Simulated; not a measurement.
# CH₇BSi₂: one molecule under many settings, part 2 of 2

Gaussian basis; the settings change from run to run.

### 7 CCSD/6-31++G**

Set apart from the defaults: atoms shaken by 0.15 Å, correlated electrons set to all, high accuracy, the search for lower states set to light.

Input file in.yaml:

```yaml
crystal:
  periodic: [false, false, false]
  atoms:
    - {symbol: C, position_ang: [-1.276414, 1.435305, -0.764497]}
    - {symbol: Si, position_ang: [-0.728386, -0.340911, 0.502626]}
    - {symbol: B, position_ang: [0.908506, -0.337848, 1.379938]}
    - {symbol: Si, position_ang: [1.593093, -0.698288, -0.254388]}
    - {symbol: H, position_ang: [-1.880182, 0.753807, -1.510728]}
    - {symbol: H, position_ang: [-1.689171, 1.817367, -0.289009]}
    - {symbol: H, position_ang: [0.010603, 1.950935, -1.101761]}
    - {symbol: H, position_ang: [-1.945092, -0.776421, 0.830523]}
    - {symbol: H, position_ang: [0.948020, -1.558738, 2.290349]}
    - {symbol: H, position_ang: [1.544403, 0.136592, -1.292764]}
    - {symbol: H, position_ang: [2.502789, -1.726267, -0.672772]}
basis:
  gaussian: {orbitals: "6-31++G**"}
hamiltonian: {xc: {name: HF}}
correlation: {method: ccsd, electrons: all}
accuracy: high
scf: {lower_state_search: light}
```

Launch:

```sh
> dft run in.yaml --threads 2 --pin off --events-out ev --progress --plain --max-ram 4352MiB
```

The log of the run (excerpt; [...] marks lines left out):

```text
Functional definition: HF
  name "HF"
  cite "Fock, Z. Phys. 61, 126 (1930) doi:10.1007/BF01340294"
  parent pbe
[...]
2686 factors; integrals over basis functions are off by at most 3.9e-9 eV
[...]
mean field -17525.43403826 eV, -644.0478217403 hartree, gradient 6.1e-8 eV, S^2 0.000000; 0 other end points of the search recorded, 0 dependent functions left out
reference -17525.43403826 eV, -644.0478217403 hartree; 23, 23 occupied and 103, 103 virtual orbitals, 2686 factors
second order -12.90449864 eV of doubles, -0.00000000 eV of singles
cycle   1  -13.85716430 eV  change   -9.5e-1 eV  update   1.0e-1
[...]
cycle  23  -14.46144955 eV  change  -4.4e-10 eV  update   5.3e-9
Total energy: -17539.89548782 eV, -644.5792702090 hartree
```

Run time: 98 s. Hardware: 2 threads of Arm Neoverse V1, shared host; peak memory 1.9 GiB.

T1 0.011.

### 8 PBE-QIDH/x2c-TZVPPall

This run has charge -1, multiplicity 2, the search for lower states set to off.

Input file in.yaml:

```yaml
crystal:
  periodic: [false, false, false]
  atoms:
    - {symbol: C, position_ang: [-1.190501, 1.117000, -0.618815]}
    - {symbol: Si, position_ang: [-0.748783, -0.188767, 0.641530]}
    - {symbol: B, position_ang: [0.908180, -0.541069, 1.456575]}
    - {symbol: Si, position_ang: [1.742320, -0.719059, -0.208683]}
    - {symbol: H, position_ang: [-1.657647, 0.678509, -1.503179]}
    - {symbol: H, position_ang: [-1.919652, 1.795623, -0.164564]}
    - {symbol: H, position_ang: [-0.322431, 1.701063, -0.923176]}
    - {symbol: H, position_ang: [-1.981904, -0.952605, 0.992515]}
    - {symbol: H, position_ang: [1.050426, -1.333200, 2.335130]}
    - {symbol: H, position_ang: [1.517157, 0.192466, -1.359580]}
    - {symbol: H, position_ang: [2.668333, -1.806961, -0.627256]}
basis:
  gaussian: {orbitals: x2c-TZVPPall}
total_charge: -1
magnetization: {spin_polarized: true, initial_magnetization: 1}
hamiltonian: {xc: {name: PBE-QIDH}}
scf: {lower_state_search: off}
output: {forces: true}
```

The command is unchanged.

The log of the run (excerpt; [...] marks lines left out):

```text
Functional definition: PBE-QIDH
  name "PBE-QIDH"
  cite "Brémond, Sancho-García, Pérez-Jiménez & Adamo, J. Chem. Phys. 141, 031101 (2014) doi:10.1063/1.4890314"
  cite "Perdew, Burke & Ernzerhof, Phys. Rev. Lett. 77, 3865 (1996) doi:10.1103/PhysRevLett.77.3865"
[...]
1389 factors; integrals over basis functions are off by at most 1.2e-3 eV
[...]
mean field -17595.26700611 eV, -646.6141359743 hartree, gradient 7.9e-7 eV, S^2 0.847350; 0 other end points of the search recorded, 0 dependent functions left out
12 core orbitals not correlated: weight in the atoms' cores, before any rotation towards them, 1.000 or more for the frozen orbitals, at most 0.000 for the correlated occupied ones
reference -17595.26702087 eV, -646.6141365167 hartree; 12, 11 occupied and 220, 221 virtual orbitals, 1389 factors
second order -17.29367763 eV of doubles, -0.00000000 eV of singles
[...]
Atom 2 at     0.908180    -0.541069     1.456575 Å, force    -2.216585    -0.348504    -0.417515 eV/Å
Atom 3 at     1.742320    -0.719059    -0.208683 Å, force     2.214490     0.434071    -1.400749 eV/Å
Atom 4 at    -1.657647     0.678509    -1.503179 Å, force     0.032356     0.073208    -0.074581 eV/Å
Atom 5 at    -1.919652     1.795623    -0.164564 Å, force     0.148914    -0.182318    -0.042506 eV/Å
Atom 6 at    -0.322431     1.701063    -0.923176 Å, force    -0.083219    -0.164807     0.070305 eV/Å
Atom 7 at    -1.981904    -0.952605     0.992515 Å, force    -0.472086     0.456148     0.201355 eV/Å
Atom 8 at     1.050426    -1.333200     2.335130 Å, force    -0.096116    -0.006051     0.052902 eV/Å
Atom 9 at     1.517157     0.192466    -1.359580 Å, force    -0.127965    -0.091049    -0.004425 eV/Å
Atom 10 at     2.668333    -1.806961    -0.627256 Å, force    -0.020884     0.064026     0.114699 eV/Å
Dipole moment:    -0.800560     0.281243    -0.366315 e Å
Checks for a lower state left out: starts, cluster_reference, orbital_swaps, neighbouring_geometries, increment
```

Run time: 76 s. Hardware: 2 threads of Arm Neoverse V1, shared host; peak memory 1.2 GiB.

Largest force 2.656 eV/Å, ⟨S²⟩ 0.847.

### 9 wB97M-V/aug-cc-pVTZ

Edit in.yaml of step 8 so:

```diff
@@ -15,7 +15,3 @@
 basis:
-  gaussian: {orbitals: x2c-TZVPPall}
-total_charge: -1
-magnetization: {spin_polarized: true, initial_magnetization: 1}
-hamiltonian: {xc: {name: PBE-QIDH}}
-scf: {lower_state_search: off}
-output: {forces: true}
+  gaussian: {orbitals: aug-cc-pVTZ}
+hamiltonian: {xc: {name: wB97M-V}}
```

The command is unchanged.

The log of the run (excerpt; [...] marks lines left out):

```text
Functional definition: wB97M-V
  name "wB97M-V"
  cite "Mardirossian & Head-Gordon, J. Chem. Phys. 144, 214110 (2016) doi:10.1063/1.4952647"
  cite "Becke, J. Chem. Phys. 107, 8554 (1997) doi:10.1063/1.475007"
  cite "Vydrov & Van Voorhis, J. Chem. Phys. 133, 244103 (2010) doi:10.1063/1.3521275"
  # Of w^i u^j: cxij and so on, Table III.
[...]
  gx(w, u) = 1 - cx + cx01*u + cx10*w
  gss(w, u) = css00 + css04*u^4 + css10*w + css20*w^2 + css43*w^4*u^3
  gos(w, u) = cos00 + cos10*w + (cos20 + cos21*u)*w^2 + (cos60 + cos61*u)*w^6
[...]
      + integral(e_c_pw_mod_opposite_spin*gos(b97_w_opposite, b97_u_opposite)) + vv10(b, c)
1554 factors; their error is unknown
644 factors; integrals over basis functions are off by at most 1.8e-5 eV
[...]
mean field -17579.43403370 eV, -646.0322849701 hartree, gradient 6.1e-5 eV, S^2 0.000000; 0 other end points of the search recorded, 0 dependent functions left out
reference -17579.43413833 eV, -646.0322888151 hartree; 23, 23 occupied and 330, 330 virtual orbitals, 1554 factors
Total energy: -17579.43413833 eV, -646.0322888151 hartree
```

Run time: 43 s. Hardware: 2 threads of Arm Neoverse V1, shared host; peak memory 1.4 GiB.

### 10 B2GP-PLYP/def2-TZVP

Options: unrestricted orbitals, atoms shaken by 0.03 Å, high accuracy.

Input file in.yaml:

```yaml
crystal:
  periodic: [false, false, false]
  atoms:
    - {symbol: C, position_ang: [-1.169662, 1.088819, -0.668264]}
    - {symbol: Si, position_ang: [-0.725417, -0.161980, 0.665184]}
    - {symbol: B, position_ang: [0.887219, -0.516661, 1.484053]}
    - {symbol: Si, position_ang: [1.807531, -0.744915, -0.211852]}
    - {symbol: H, position_ang: [-1.649221, 0.651811, -1.486715]}
    - {symbol: H, position_ang: [-1.950147, 1.842946, -0.165905]}
    - {symbol: H, position_ang: [-0.354133, 1.737157, -0.972172]}
    - {symbol: H, position_ang: [-1.937029, -0.931535, 0.996659]}
    - {symbol: H, position_ang: [1.021301, -1.356157, 2.348396]}
    - {symbol: H, position_ang: [1.523559, 0.236177, -1.346279]}
    - {symbol: H, position_ang: [2.652046, -1.770810, -0.590553]}
basis:
  gaussian: {orbitals: def2-TZVP}
magnetization: {spin_polarized: true, initial_magnetization: 0}
hamiltonian: {xc: {name: B2GP-PLYP}}
accuracy: high
output: {forces: true}
```

Same command.

The log of the run (excerpt; [...] marks lines left out):

```text
Functional definition: B2GP-PLYP
  name "B2GP-PLYP"
  cite "Karton, Tarnopolsky, Lamère, Schatz & Martin, J. Phys. Chem. A 112, 12868 (2008) doi:10.1021/jp801805p"
  cite "Becke, Phys. Rev. A 38, 3098 (1988) doi:10.1103/PhysRevA.38.3098"
  cite "Lee, Yang & Parr, Phys. Rev. B 37, 785 (1988) doi:10.1103/PhysRevB.37.785"
[...]
3294 factors; integrals over basis functions are off by at most 3.8e-9 eV
[...]
mean field -17564.08811545 eV, -645.4683328764 hartree, gradient 5.3e-8 eV, S^2 0.000000; 2 other end points of the search recorded, 0 dependent functions left out
12 core orbitals not correlated: weight in the atoms' cores, before any rotation towards them, 1.000 or more for the frozen orbitals, at most 0.000 for the correlated occupied ones
reference -17564.08813792 eV, -645.4683337019 hartree; 11, 11 occupied and 155, 155 virtual orbitals, 3294 factors
[...]
Atom 1 at    -0.725417    -0.161980     0.665184 Å, force    -0.459462     0.228029    -0.670024 eV/Å
Atom 2 at     0.887219    -0.516661     1.484053 Å, force     1.360204    -0.858936    -0.347370 eV/Å
Atom 3 at     1.807531    -0.744915    -0.211852 Å, force    -2.282054     2.566803     1.174928 eV/Å
Atom 4 at    -1.649221     0.651811    -1.486715 Å, force    -0.708291    -0.640809    -1.326927 eV/Å
Atom 5 at    -1.950147     1.842946    -0.165905 Å, force     1.463780    -1.671333    -1.027671 eV/Å
Atom 6 at    -0.354133     1.737157    -0.972172 Å, force     0.144418    -0.212356    -0.110217 eV/Å
Atom 7 at    -1.937029    -0.931535     0.996659 Å, force    -0.180292    -0.014764     0.053009 eV/Å
Atom 8 at     1.021301    -1.356157     2.348396 Å, force    -0.063497     0.474510    -0.344000 eV/Å
Atom 9 at     1.523559     0.236177    -1.346279 Å, force     0.317009    -0.674862     0.503557 eV/Å
Atom 10 at     2.652046    -1.770810    -0.590553 Å, force     1.316604    -1.591327    -0.642650 eV/Å
Dipole moment:    -0.164700     0.123837    -0.314205 e Å
```

Run time: 1.8 min. Hardware: 2 threads of Arm Neoverse V1, shared host; peak memory 1.3 GiB.

Largest force 3.749 eV/Å, dipole 1.80 D, ⟨S²⟩ 0.000.

### 11 All runs side by side

| level | charge | multiplicity | geometry | functions | energy (eV) | time |
| --- | --- | --- | --- | --- | --- | --- |
| RPBE/def2-TZVPD | 1 | 2 | relaxed | 223 | -17572.622 | 13 s |
| SVWN5/def2-TZVPP | 0 | 1 | relaxed | 244 | -17500.262 | 1.5 s |
| B97M-V/STO-3G | 0 | 1 | relaxed | 35 | -17400.700 | 4.5 s |
| B2PLYP/6-31++G** | 0 | 1 | relaxed | 126 | -17570.557 | 11 s |
| B97M-V/def2-mTZVPP | 0 | 1 | shaken | 127 | -17576.321 | 12 s |
| CCSD/6-31++G** | 0 | 1 | shaken | 126 | -17539.895 | 98 s |
| PBE-QIDH/x2c-TZVPPall | -1 | 2 | relaxed | 244 | -17601.032 | 76 s |
| wB97M-V/aug-cc-pVTZ | 0 | 1 | relaxed | 353 | -17579.434 | 43 s |
| B2GP-PLYP/def2-TZVP | 0 | 1 | shaken | 178 | -17569.974 | 1.8 min |

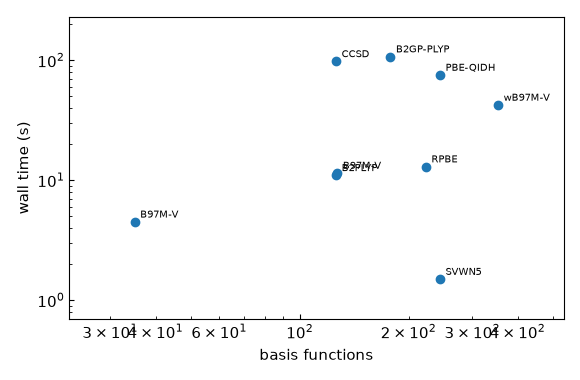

Wall time against the number of basis functions (shared host).

### 12 What came out

What follows sums up all 2 parts.

```
                                         quantity                         value
                                             runs                             9
                                         quickest       SVWN5/def2-TZVPP, 1.5 s
                                          slowest  B2GP-PLYP/def2-TZVP, 1.8 min
spread of total energies, same state and geometry                      178.7 eV
                  dipole, same state and geometry                1.69 to 1.93 D
```

What this shows: B2GP-PLYP/def2-TZVP took 72 times as long as SVWN5/def2-TZVPP. The jobs differ in tasks and options as well as level. Total energies at one charge and spin differ by 179 eV between levels, so only differences within one level mean anything. Some of these runs are scalar-relativistic and others not, which shifts the totals of all-electron atoms past neon by eV; core potentials, where a basis has them, take the core out of the total altogether. At the PBE0-D4/def2-TZVP geometry and in the same state, runs without warnings or point charges leave forces up to 1.50 eV/Å (B97M-V/STO-3G), against 9.4 eV/Å where the atoms were moved. At that geometry and state the dipole changes by 15 % between the lowest and highest value.
